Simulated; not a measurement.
**A ladder of methods for CHBrCl2 (SMILES ClC(Cl)Br)**

CHBrCl2: 5 atoms, total charge 0, spin state singlet. As SMILES, `ClC(Cl)Br`. Geometry: relaxed at PBE0-D4/def2-TZVP.

```xyz
5

Cl   -0.5453    0.1542    1.6486
C     0.0800    0.0861    0.0115
Cl    1.2154   -1.2354   -0.1892
Br   -1.3535   -0.0188   -1.2825
H     0.6034    1.0139   -0.1885
```

Each level gives the atomisation enthalpy at 298 K (kJ/mol). The values are calculated. The thermal term (zero-point and 298 K enthalpy, harmonic and unscaled) is that of PBE0-D4/def2-TZVP; the spin-orbit lowering of the free atoms at 298 K, 21.6 kJ/mol by their spectra, is taken off.

**What was measured.** Active Thermochemical Tables gives the atomisation enthalpy at 298 K of the gas as 1341 kJ/mol.

```csv
level,kind,program,value (kJ/mol),computed − measured,CPU time (all runs)
BLYP/6-31G* (spherical functions),GGA,unnamed code,1279,-62,12 s
revPBE/6-31G* (spherical functions),GGA,unnamed code,1302,-39,10 s
B3LYP/6-31G* (spherical functions),global hybrid,unnamed code,1271,-70,11 s
PBE0/6-31G* (spherical functions),global hybrid,unnamed code,1329,-12,12 s
PBE-QIDH/6-31G* (spherical functions),double hybrid,unnamed code,1277,-64,16 s
RPA@PBE0/6-31G* (spherical functions),RPA,unnamed code,1133,-208,18 s
MP2/6-31G* (spherical functions),perturbation theory,unnamed code,1223,-118,4.7 s
CCSD(T)/6-31G* (spherical functions),coupled cluster or CI,unnamed code,1177,-164,12 s
```

Nearest: PBE0/6-31G* (spherical functions) (-12 kJ/mol); farthest: RPA@PBE0/6-31G* (spherical functions) (-208 kJ/mol). Computed less measured by kind, in kJ/mol (of the ab initio rows, those in 6-31G*): GGA -62 to -39; global hybrid -70 to -12; double hybrid -64; RPA -208; perturbation theory -118; coupled cluster or CI -164. In a finite basis correlated wave-function methods underbind, so their errors here aren't those of the basis-set limit. All-electron rows without a relativistic Hamiltonian named are non-relativistic. In the correlated wave-function rows the outer d shell of Br is correlated, in sets not made for it. In so small a basis fixed costs decide the times, and correlated methods can beat functionals. Times are those of the runs behind each value, whatever else they computed, on shared processors: orders of magnitude only.

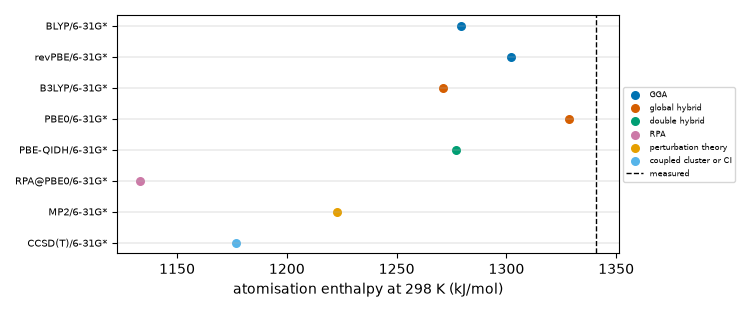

The values of the table, level by level.

Hardware for the timed runs behind this: one thread of Arm Neoverse V1. The hosts were shared with other jobs. The program was a development build.
